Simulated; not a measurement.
# Magnetocrystalline anisotropy of CaMnBi2

Aim: the direction that the moments of CaMnBi2 prefer, and how far the answer is converged.

Program: an electronic-structure code. Level of theory: LDA; plane-wave spin-polarised DFT, collinear, default PAW files, self-consistent single point. Results are calculated unless marked as measured.

In doubt: warnings of the run leave room for a lower electronic state (in some of the runs), so energies may not be the lowest and differences between runs may mislead.

**1. Set-up**

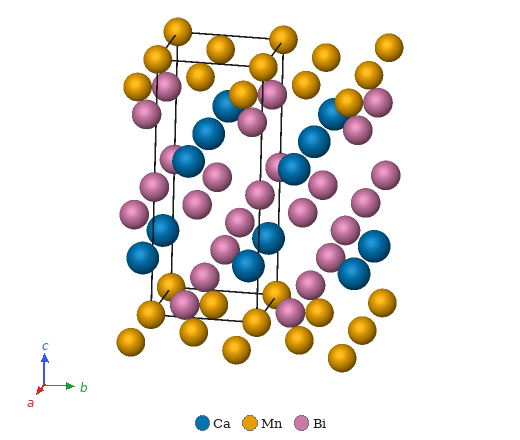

The cell as given, slightly off an axis (calcium blue, manganese orange, bismuth pink). 2×2×1 cells are drawn. Some periodic images of atoms are drawn too.

**2. The magnetic state**

The anisotropy is taken about the antiferromagnetic state from the start «antiferro +−», the lowest with moments of 4 typed orders that finished; other orders were not tried. Wavevectors q are in fractions of the reciprocal vectors of the smallest cell of the crystal, not of the conventional one.

Input file input.yaml:

```yaml
crystal:
  lattice:
    - [4.5, 0.0, 0.0]
    - [0.0, 4.5, 0.0]
    - [0.0, 0.0, 11.08]
  atoms:
    - { symbol: Ca, position: [0.0, 0.5, 0.724] }
    - { symbol: Ca, position: [0.5, 0.0, 0.276] }
    - { symbol: Mn, position: [0.0, 0.0, 0.0], spin: 3.5 }
    - { symbol: Mn, position: [0.5, 0.5, 0.0], spin: -3.5 }
    - { symbol: Bi, position: [0.0, 0.0, 0.5] }
    - { symbol: Bi, position: [0.5, 0.5, 0.5] }
    - { symbol: Bi, position: [0.0, 0.5, 0.1615] }
    - { symbol: Bi, position: [0.5, 0.0, 0.8385] }
magnetization:
  spin_polarized: true
kpoints:
  mp_grid: { grid: [10, 10, 4] }
hamiltonian:
  xc: lda
scf:
  occupations: { method: fermi_dirac, width: 0.15 }
checkpoint:
  write: ground.run
  compress: false
  write_wavefunctions: false
  write_every: 100000
```

On the command line:

```bash
> dft run input.yaml --threads 4 --pin off --max-ram 15360MiB --backend cpu --events-out ev --progress --plain --runs-dir out
```

Numbers of over 12 decimals in the logs are rounded to 6 here.

The log of the run:

```text
band count auto-derived: 73 (N_el = 110.0; filled up to band 55; 71 by the electrons, moments and atoms)
Engine: dft, x86_64-unknown-linux-gnu
Pseudopotentials: kind: paw
Pseudopotential: Ca, paw, valence charge 10, recommended cutoff 420 eV (normal), Ca.paw
Pseudopotential: Mn, paw, valence charge 15, recommended cutoff 420 eV (normal), Mn.paw
Pseudopotential: Bi, paw, valence charge 15, recommended cutoff 420 eV (normal), Bi.paw
Functional definition: SPW92
  exchange = slater_x
  correlation = pw_c
Crystal: 8 atoms, lattice volume = 224.370 Å³
Basis set: ecut = 420 eV, 4389 PW (Γ)
Bands: 73, of which v1, the nominal top of the filled ones, is band 55 counted from 1 (54 counted from 0)
Symmetry: 8 space group operations
Space group: P-4m2 (ITA 115), of the structure as read, at distance tolerance 6.1e-5 Å
Magnetic group: BNS 129.418 (UNI 1078), of the structure as read, at distance tolerance 6.1e-5 Å
k-points: 63 of 400 (time reversal used)
Non-local potential: Ca, projectors of the file, l = 0: 3, l = 1: 2, l = 2: 2
Non-local potential: Mn, projectors of the file, l = 0: 3, l = 1: 2, l = 2: 3, l = 3: 1
Non-local potential: Bi, projectors of the file, l = 0: 2, l = 1: 2, l = 2: 2, l = 3: 2
PAW form: soft (Blöchl's): semilocal exchange-correlation on the pseudo side does not see the compensation charge
PAW frozen core: Ca, regenerated for the run's functional, and the local potential with it (the file was generated under x = pbe(κ = 0.804, μ = 0.219515), c = pbe(β = 0.066725))
PAW frozen core: Mn, regenerated for the run's functional, and the local potential with it (the file was generated under x = pbe(κ = 0.804, μ = 0.219515), c = pbe(β = 0.066725))
PAW frozen core: Bi, regenerated for the run's functional, and the local potential with it (the file was generated under x = pbe(κ = 0.804, μ = 0.219515), c = pbe(β = 0.066725))
PAW one-centre angular grid: Ca, 110 points (default); XC on 64 Gauss nodes
PAW one-centre angular grid: Mn, 590 points (default); XC on 64 Gauss nodes
PAW one-centre angular grid: Bi, 590 points (default); XC on 64 Gauss nodes
Initial density: superposition of atomic densities (chi_scale 0.1, normalization cell, long waves kept (reshape's long-wave potential 0.26 eV rms))
Starting moments: Σ|m| = 7 μB on 2 of 8 sites
Starting magnetic order: antiferromagnet; an inversion exchanges its spin sublattices: spin-degenerate at every k-point
Initial wavefunctions: pseudopotential atomic-orbital guess
Functional: x = slater, c = lda
SCF iter   1: F=—  HF=-59574.466182 eV  |F-HF|=—  |Δ(HF+E_count)|=         —  Δρ=2.92e-2 (↑2.92e-2 ↓2.92e-2)  dr2=1.33e1  dr2_m=7.17e-1  M=0.000 μB ∫|m|=8.427 μB  β_m=0.30  ethr=3.10e-3  ⟨swp⟩=10.9  Hψ=46251  notcnv=0
Mixer restart at iter 1: flushing history
preconditioner: auto → Kerker (q_TF=auto, 2.423 Å⁻¹)  [metal: Δε(μ)=0.010 eV  Ē_g=6.032 eV  σ=0.150 eV  W_gap=0.02  n_scr=56 (ndim 8)  ℏωp=15.3 eV  f_vac=0.000  D(μ)=3.24/eV (n_scr^D=16)]
spin=Collinear: Kerker preconditioning applied to the charge; magnetization (m = ρ↑ − ρ↓) channel mixes plain (no charge-response kernel on spin).
SCF iter   2: F=—  HF=-59572.858132 eV  |F-HF|=—  |Δ(HF+E_count)|=    1.61e0  Δρ=2.26e-2 (↑2.26e-2 ↓2.26e-2)  dr2=4.66e0  dr2_m=8.26e-1  M=0.000 μB ∫|m|=8.632 μB  β_m=0.50  ethr=3.10e-3  ⟨swp⟩=3.0  Hψ=15424  notcnv=0
SCF iter   3: F=—  HF=-59572.544666 eV  |F-HF|=—  |Δ(HF+E_count)|=   3.13e-1  Δρ=4.18e-3 (↑4.17e-3 ↓4.18e-3)  dr2=7.27e-1  dr2_m=2.15e-3  M=-0.000 μB ∫|m|=8.492 μB  β_m=0.51  ethr=3.10e-3  ⟨swp⟩=3.4  Hψ=14414  notcnv=0
SCF iter   4: F=—  HF=-59572.582916 eV  |F-HF|=—  |Δ(HF+E_count)|=   3.82e-2  Δρ=4.59e-3 (↑4.59e-3 ↓4.59e-3)  dr2=1.42e-1  dr2_m=2.53e-2  M=-0.000 μB ∫|m|=8.375 μB  β_m=0.75  ethr=6.61e-4  ⟨swp⟩=2.0  Hψ=11114  notcnv=0
SCF iter   5: F=—  HF=-59572.637366 eV  |F-HF|=—  |Δ(HF+E_count)|=   5.44e-2  Δρ=1.66e-3 (↑1.66e-3 ↓1.66e-3)  dr2=1.69e-2  dr2_m=9.02e-4  M=0.000 μB ∫|m|=8.263 μB  β_m=0.70  ethr=1.29e-4  ⟨swp⟩=2.2  Hψ=17834  notcnv=0
SCF iter   6: F=—  HF=-59572.630659 eV  |F-HF|=—  |Δ(HF+E_count)|=   6.71e-3  Δρ=7.07e-4 (↑7.01e-4 ↓7.07e-4)  dr2=2.59e-3  dr2_m=6.79e-4  M=0.000 μB ∫|m|=8.259 μB  β_m=0.85  ethr=1.53e-5  ⟨swp⟩=2.0  Hψ=16436  notcnv=0
SCF iter   7: F=—  HF=-59572.630679 eV  |F-HF|=—  |Δ(HF+E_count)|=   2.01e-5  Δρ=3.60e-4 (↑3.48e-4 ↓3.60e-4)  dr2=2.48e-3  dr2_m=1.33e-6  M=0.000 μB ∫|m|=8.279 μB  β_m=0.92  ethr=2.35e-6  ⟨swp⟩=2.0  Hψ=11007  notcnv=0
SCF iter   8: F=—  HF=-59572.630668 eV  |F-HF|=—  |Δ(HF+E_count)|=   1.13e-5  Δρ=1.25e-4 (↑1.25e-4 ↓7.90e-5)  dr2=2.61e-4  dr2_m=1.63e-6  M=-0.000 μB ∫|m|=8.278 μB  β_m=0.91  ethr=2.26e-6  ⟨swp⟩=1.7  Hψ=9840  notcnv=0
SCF iter   9: F=—  HF=-59572.630667 eV  |F-HF|=—  |Δ(HF+E_count)|=   3.41e-7  Δρ=1.01e-4 (↑9.27e-5 ↓1.01e-4)  dr2=7.59e-5  dr2_m=2.67e-6  M=0.000 μB ∫|m|=8.276 μB  β_m=0.71  ethr=2.37e-7  ⟨swp⟩=2.0  Hψ=15970  notcnv=0
SCF iter  10: F=—  HF=-59572.630656 eV  |F-HF|=—  |Δ(HF+E_count)|=   1.13e-5  Δρ=2.75e-5 (↑2.75e-5 ↓1.62e-5)  dr2=9.89e-6  dr2_m=1.53e-7  M=-0.000 μB ∫|m|=8.276 μB  β_m=0.75  ethr=6.90e-8  ⟨swp⟩=2.0  Hψ=16415  notcnv=0
SCF iter  11: F=—  HF=-59572.630654 eV  |F-HF|=—  |Δ(HF+E_count)|=   1.80e-6  Δρ=6.43e-6 (↑6.21e-6 ↓6.43e-6)  dr2=9.51e-7  dr2_m=1.62e-8  M=0.000 μB ∫|m|=8.276 μB  β_m=0.87  ethr=8.99e-9  ⟨swp⟩=2.0  Hψ=10336  notcnv=0
SCF iter  12: F=—  HF=-59572.630654 eV  |F-HF|=—  |Δ(HF+E_count)|=   1.70e-7  Δρ=2.72e-6 (↑2.18e-6 ↓2.72e-6)  dr2=1.00e-7  dr2_m=4.22e-9  M=0.000 μB ∫|m|=8.276 μB  β_m=0.94  ethr=8.65e-10  ⟨swp⟩=2.0  Hψ=11101  notcnv=0
SCF iter  13: F=-59572.630654 eV  HF=-59572.630654 eV  |F-HF|=7.95e-9  |Δ(HF+E_count)|=   9.31e-9  Δρ=1.04e-6 (↑1.04e-6 ↓1.03e-6)  dr2=1.56e-8  dr2_m=6.49e-11  M=-0.000 μB ∫|m|=8.276 μB  ethr=9.09e-11  ⟨swp⟩=1.0  Hψ=19705  notcnv=0
SCF 1 converged in 13 iterations: F = -59572.630654 eV  dr2 = 1.56e-8
[...]
SCF converged after 13 iterations
Magnetization: -0.0000 μB (55.0000 up, 55.0000 down)
Absolute magnetization: 8.2812 μB (∫|ρ↑−ρ↓|, with the PAW one-centre terms)
Spin contamination: 4.0497 ħ² per cell (⟨S²⟩ above its minimum at these occupations)
Per-site moments (μB) at R_I (Å): [(2.0421326386178734e-7, 1.381870), (2.0421326375939265e-7, 1.381870), (3.802509, 1.185859), (-3.802520, 1.185859), (-0.00769237, 1.312567), (0.00769269, 1.312567), (1.0935706905846598e-6, 1.185859), (1.0935706907529875e-6, 1.185859)]
Free energy (F): -59572.630654 eV
Harris-Foulkes:  -59572.630654 eV  (|F-HF|=7.95e-9)
Internal energy: -59572.369795 eV  (E = F + TS)
E sigma→0 (E₀):  -59572.500225 eV
Entropy (-TS):   -0.260859 eV (-32.607 meV/atom)
Fermi energy:    9.769499 eV
--- Per-component energies (eV) ---
  E_band       = -1282.365596
  E_kinetic    = 2374.056145
  E_local      = -13274.789908  (includes V_loc(G=0)·N_el)
  E_nonlocal   = 2890.491720
  E_hartree    = 4916.259088
  E_xc         = -1091.836874
  E_vxc        = -1201.388078  (∫ρ·V_xc dr)
  E_paw        = -45540.974634  (= ΣΔE_a)
  E_vpaw       = -1903.253209  (= ΣTr[D̂ρ^β])
  E_aug_tail   = -0.002147  (compensation charges beyond the density's cutoff)
  E_ewald      = -9846.887884
  E_core_change = 1.314698  (= ΣΔE_core)
  E_smearing   = -0.260859  (= −TS)
  E_closure    = 0.000000  (closes the sum)
  Σ components = -59572.630654   (vs F -59572.630654, Δ=0.00e0)
```

Elapsed: 16 s, on 4 threads of AMD EPYC 9R45, shared host; peak memory 1.7 GiB.

The column dr2 measures how far the density is from self-consistency, as an energy; F and HF (Harris–Foulkes) agree once it is small.

Site moment by atom:

```csv
atom,site moment (μB)
Ca1,0.00
Ca2,0.00
Mn3,3.80
Mn4,-3.80
Bi5,-0.01
Bi6,0.01
Bi7,0.00
Bi8,0.00
```

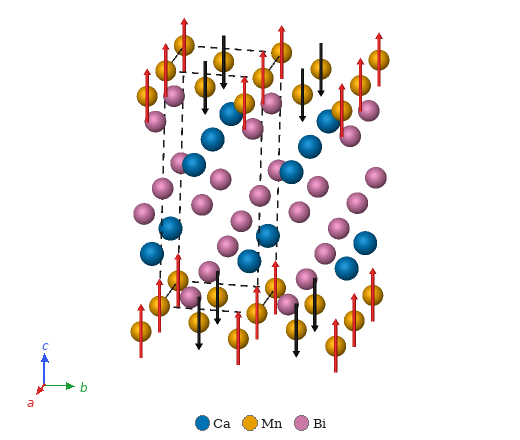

Site moment as arrows, the longest 3.80 μB. Up and down stand for the sign. Arrows give size and sign along the axis of quantisation, drawn up and down the page. The two directions have two colours. 2×2×1 cells are drawn. Some periodic images of atoms are drawn too.

**3. Anisotropy on a 12×12×6 mesh**

Without spin–orbit coupling the computed energy does not depend on the moments' direction. This run adds it in second variation and turns the moments along several directions.

Input file input.yaml:

```yaml
crystal:
  lattice:
    - [4.5, 0.0, 0.0]
    - [0.0, 4.5, 0.0]
    - [0.0, 0.0, 11.08]
  atoms:
    - { symbol: Ca, position: [0.0, 0.5, 0.724] }
    - { symbol: Ca, position: [0.5, 0.0, 0.276] }
    - { symbol: Mn, position: [0.0, 0.0, 0.0], spin: 3.8 }
    - { symbol: Mn, position: [0.5, 0.5, 0.0], spin: -3.8 }
    - { symbol: Bi, position: [0.0, 0.0, 0.5] }
    - { symbol: Bi, position: [0.5, 0.5, 0.5] }
    - { symbol: Bi, position: [0.0, 0.5, 0.1615] }
    - { symbol: Bi, position: [0.5, 0.0, 0.8385] }
magnetization:
  spin_polarized: true
kpoints:
  mp_grid: { grid: [10, 10, 4] }
hamiltonian:
  xc: lda
scf:
  occupations: { method: fermi_dirac, width: 0.15 }
  lower_state_search: "off"
output:
  eigenstates:
    nscf_kmesh: { grid: [12, 12, 6] }
    top_band: c110
    magnetocrystalline_anisotropy: {}
checkpoint:
  read: ground.run
```

The log of the run:

```text
Warning: checkpoint.read: spin seed differs: saved …, current …; the loaded state replaces the seed-built initial guess (but the starting_ns of a DFT+U solve that opens without the state's occupation matrices), so the run may converge into the producing seed's basin, or, where the symmetry group that follows from this deck's starting moments and starting_ns does not hold the saved magnetisation, lose that magnetisation at its first build. Where atoms have moved since the state was saved, this difference can also decide whether moments are moved with them. A self-consistent run of this deck without the state starts from its starting moments and, under a DFT+U term, its starting_ns
[...]
Crystal: 8 atoms, lattice volume = 224.370 Å³
Basis set: ecut = 420 eV, 4389 PW (Γ)
Bands: 73, of which v1, the nominal top of the filled ones, is band 55 counted from 1 (54 counted from 0)
[... 1 set-up line left out ...]
[...]
k-points: 63 of 400 (time reversal used)
[...]
Stability of the state it starts from, as read at its close in the collinear treatment: not read negative (Ritz values of 1 − χ₀K, real part plus size of imaginary part, from 0.67 to 0.82, by its mixing steps under the symmetry group of the SCF that read it); its run was given moments
Starting moments: Σ|m| = 7.6 μB on 2 of 8 sites; this step starts from the density that it was given
[...]
iter 1 solved again at ethr=6.62e-6 eV; its pass at ethr=3.10e-3 eV (dr2=7.29e-3 eV) is discarded
SCF iter   1: F=—  HF=-59572.630624 eV  |F-HF|=—  |Δ(HF+E_count)|=         —  Δρ=1.48e-6 (↑1.34e-6 ↓1.48e-6)  dr2=1.91e-8  dr2_m=9.82e-11  M=-0.000 μB ∫|m|=8.276 μB  β_m=0.30  ethr=6.62e-6  ⟨swp⟩=2.7  Hψ=63207  notcnv=0
eigensolver tolerance schedule: the retry pair's looser diagonalisation over-reported the residual by 380674.15 of it (diagonalisation noise at an unbounded share of the residual, at the tolerance the schedule requests for it); recorded, not acted on — ethr = c·dr2/N_el stays at c = 1.0e-1
[...]
SCF iter   2: F=—  HF=-59572.630654 eV  |F-HF|=—  |Δ(HF+E_count)|=   3.02e-5  Δρ=8.89e-7 (↑7.68e-7 ↓8.89e-7)  dr2=1.16e-8  dr2_m=5.96e-11  M=0.000 μB ∫|m|=8.276 μB  β_m=0.32  ethr=1.74e-11  ⟨swp⟩=9.7  Hψ=49889  notcnv=0
SCF iter   3: F=-59572.630654 eV  HF=-59572.630654 eV  |F-HF|=4.41e-9  |Δ(HF+E_count)|=  3.42e-10  Δρ=6.93e-7 (↑6.93e-7 ↓6.22e-7)  dr2=8.47e-9  dr2_m=2.97e-11  M=-0.000 μB ∫|m|=8.276 μB  ethr=1.05e-11  ⟨swp⟩=1.5  Hψ=19549  notcnv=0
SCF 1 converged in 3 iterations: F = -59572.630654 eV  dr2 = 8.47e-9
[...]
NSCF: frozen V_eff on 112 k-points
Magnetocrystalline anisotropy: 0 of 112 k-points coupled
Magnetocrystalline anisotropy: 34 of 112 k-points coupled
[...]
Magnetocrystalline anisotropy: 112 of 112 k-points coupled
SCF converged after 3 iterations
Magnetization: -0.0000 μB (55.0000 up, 55.0000 down)
Absolute magnetization: 8.2812 μB (∫|ρ↑−ρ↓|, with the PAW one-centre terms)
[...]
Per-site moments (μB) at R_I (Å): [(1.413093332270611e-7, 1.381870), (1.4130933393829778e-7, 1.381870), (3.802513, 1.185859), (-3.802519, 1.185859), (-0.00769246, 1.312567), (0.00769257, 1.312567), (5.210320766590986e-7, 1.185859), (5.210320772201655e-7, 1.185859)]
Free energy (F): -59572.630654 eV
[...]
Internal energy: -59572.369796 eV  (E = F + TS)
E sigma→0 (E₀):  -59572.500225 eV
Entropy (-TS):   -0.260858 eV (-32.607 meV/atom)
Fermi energy:    9.769500 eV
[...]
--- Band table (eV; the first three rows and the last of 126) ---
  k-point 0 ↑: bands = [... 51 lower, 9.4743, 9.4743, 9.6152, 9.7580, 10.1368, 10.2501, 10.7958, 10.8029, ... 14 higher]
  k-point 1 ↑: bands = [... 51 lower, 9.2276, 9.4762, 9.4762, 9.6878, 10.2193, 10.3163, 10.8029, 11.2695, ... 14 higher]
  k-point 2 ↑: bands = [... 51 lower, 8.8900, 9.4782, 9.4782, 9.6397, 10.2282, 10.4914, 10.8029, 11.3812, ... 14 higher]
  k-point 62 ↓: bands = [... 51 lower, 8.0188, 8.0188, 8.3938, 8.5299, 9.9449, 9.9449, 10.6813, 10.8457, ... 14 higher]
```

Run time: 2 min. Hardware: 4 threads; peak memory 3.8 GiB.

Numbers from this step:

```yaml
free_energy: -59572.6307 eV
symmetry_operations: 8
final_state: antiferromagnetic
kernel_scale: 1.010
goldstone_residual: 0.01030
uniaxial_constants_k1_k2: 1.151, 0.02003 meV
k1_k2_by_tetrahedra: 1.339, 0.09892 meV
```

Force theorem, second variation; meV a cell from the first direction. Anisotropy, by row:

```csv
x,y,z,energy (meV),energy tetrahedra (meV),beyond first order (meV),spread (meV),spread tetrahedra (meV),on atom Ca1 (meV),on atom Ca2 (meV),on atom Mn3 (meV),on atom Mn4 (meV),on atom Bi5 (meV)
0,0,1,0,0,0.005379,0,0,0,0,0,0,0
1,0,0,1.184,1.475,0.005174,1.667,1.678,4.85e-4,4.85e-4,0.06094,0.06094,-0.2262
0.7071,0.7071,0,1.158,1.401,0.007774,1.69,1.865,5.05e-4,5.05e-4,0.06094,0.06094,-0.2273
0.7071,0,0.7071,0.5838,0.7035,0.00528,1.176,1.217,2.32e-4,2.31e-4,0.02898,0.02899,-0.1131
```

Energies count from the first direction. The columns «spread» are the scatter between sub-meshes. A cell here is the cell of the run, with 8 atoms. «Beyond first order» is the run's estimate of what its approximation leaves out. The last columns give the parts found on single atoms (the first five of 8), which need not add up to the whole.

The directions spread over 1.18 meV a cell, the easiest of those tried, (0.00, 0.00, 1.00), lying 0° from the conventional c axis. The largest of the run's measures of uncertainty (scatter between sub-meshes where computed, gap between the sums, terms beyond first order) is 1.87 meV.

**4. Anisotropy on a 8×8×4 mesh**

Differences of this size are sensitive to the sampling, so the pass is repeated on another mesh.

input.yaml: that of step 3 with these lines changed.

```diff
@@ -25,3 +25,3 @@
   eigenstates:
-    nscf_kmesh: { grid: [12, 12, 6] }
+    nscf_kmesh: { grid: [8, 8, 4] }
     top_band: c110
```

The log of the run:

```text
[...]
Crystal: 8 atoms, lattice volume = 224.370 Å³
Basis set: ecut = 420 eV, 4389 PW (Γ)
Bands: 73, of which v1, the nominal top of the filled ones, is band 55 counted from 1 (54 counted from 0)
[... 1 set-up line left out ...]
[...]
k-points: 63 of 400 (time reversal used)
[...]
SCF iter   3: F=-59572.630654 eV  HF=-59572.630654 eV  |F-HF|=4.41e-9  |Δ(HF+E_count)|=  3.42e-10  Δρ=6.93e-7 (↑6.93e-7 ↓6.22e-7)  dr2=8.47e-9  dr2_m=2.97e-11  M=-0.000 μB ∫|m|=8.276 μB  ethr=1.05e-11  ⟨swp⟩=1.5  Hψ=19549  notcnv=0
SCF 1 converged in 3 iterations: F = -59572.630654 eV  dr2 = 8.47e-9
[...]
Magnetocrystalline anisotropy: 0 of 45 k-points coupled
Magnetocrystalline anisotropy: 34 of 45 k-points coupled
Magnetocrystalline anisotropy: 45 of 45 k-points coupled
SCF converged after 3 iterations
Magnetization: -0.0000 μB (55.0000 up, 55.0000 down)
Absolute magnetization: 8.2812 μB (∫|ρ↑−ρ↓|, with the PAW one-centre terms)
[...]
Per-site moments (μB) at R_I (Å): [(1.413093332270611e-7, 1.381870), (1.4130933393829778e-7, 1.381870), (3.802513, 1.185859), (-3.802519, 1.185859), (-0.00769246, 1.312567), (0.00769257, 1.312567), (5.210320766590986e-7, 1.185859), (5.210320772201655e-7, 1.185859)]
Free energy (F): -59572.630654 eV
[...]
Internal energy: -59572.369796 eV  (E = F + TS)
E sigma→0 (E₀):  -59572.500225 eV
Entropy (-TS):   -0.260858 eV (-32.607 meV/atom)
Fermi energy:    9.769500 eV
[...]
--- Band table (eV; the first three rows and the last of 126) ---
  k-point 0 ↑: bands = [... 51 lower, 9.4743, 9.4743, 9.6152, 9.7580, 10.1368, 10.2501, 10.7958, 10.8029, ... 14 higher]
  k-point 1 ↑: bands = [... 51 lower, 9.2276, 9.4762, 9.4762, 9.6878, 10.2193, 10.3163, 10.8029, 11.2695, ... 14 higher]
  k-point 2 ↑: bands = [... 51 lower, 8.8900, 9.4782, 9.4782, 9.6397, 10.2282, 10.4914, 10.8029, 11.3812, ... 14 higher]
  k-point 62 ↓: bands = [... 51 lower, 8.0188, 8.0188, 8.3938, 8.5299, 9.9449, 9.9449, 10.6813, 10.8457, ... 14 higher]
```

Wall time 56 s (4 threads); peak memory 2.2 GiB.

Read from the output:

```yaml
free_energy: -59572.6307 eV
symmetry_operations: 8
final_state: antiferromagnetic
kernel_scale: 1.012
goldstone_residual: 0.01029
uniaxial_constants_k1_k2: 1.074, 0.01802 meV
k1_k2_by_tetrahedra: 1.537, -0.06776 meV
```

Force theorem, second variation; meV a cell from the first direction. Anisotropy, by row:

```csv
x,y,z,energy (meV),energy tetrahedra (meV),beyond first order (meV),on atom Ca1 (meV),on atom Ca2 (meV),on atom Mn3 (meV),on atom Mn4 (meV),on atom Bi5 (meV)
0,0,1,0,0,0.00578,0,0,0,0,0
1,0,0,1.105,1.495,0.005472,5.06e-4,5.06e-4,0.05131,0.05132,-0.2153
0.7071,0.7071,0,1.079,1.443,0.00803,5.23e-4,5.23e-4,0.05094,0.05094,-0.2157
0.7071,0,0.7071,0.5449,0.7581,0.005631,2.43e-4,2.43e-4,0.0243,0.0243,-0.1075
```

The directions spread over 1.11 meV a cell, the easiest of those tried, (0.00, 0.00, 1.00), lying 0° from the conventional c axis. The largest of the run's measures of uncertainty (scatter between sub-meshes where computed, gap between the sums, terms beyond first order) is 0.390 meV.

**5. The meshes together**

```csv
mesh,range of energies (meV a cell),"easiest, from c (°)",time
8×8×4,1.11,0,56 s
12×12×6,1.18,0,2 min
```

**6. Outcome**

- easiest direction tried: (0.00, 0.00, 1.00)
- angle of the lowest from c: 0°
- spread of the directions' energies: 1.18 meV a cell

In words: On the finest mesh the easiest of the directions tried lies 0° from the c axis, and turning to the hardest one tried costs 1.18 meV a cell of 8 atoms; the run's largest measure of uncertainty is 1.87 meV. Between the last two meshes the direction of the smeared sum stays and the size goes from 1.11 to 1.18 meV. Both sums on all meshes give this direction, though the scatter between sub-meshes is large.

**Limits.** The anisotropy is in doubt by the run's own indicators. The anisotropy from dipole–dipole forces, which matters for large moments, is not included. The cell is a database entry; whether it is the phase that this substance takes at low temperature was not checked, so the results belong to this structure alone.

[Logs and program files are shortened in this print: banners, set-up blocks, solver, clock and traceback lines can be left out without a mark of their own.]

[Logs are printed without paths, hosts, clocks, repeated set-up lines and the standing remarks that a program may print on its own settings, such as how far it seeks lower states.]

[Hosts, paths, dates, database ids (printed as entryN), source tags and the programs' standing remarks are cut or masked in the printed files.]

[Where a cell is said to come from a database of computed structures, the database is the Materials Project.]
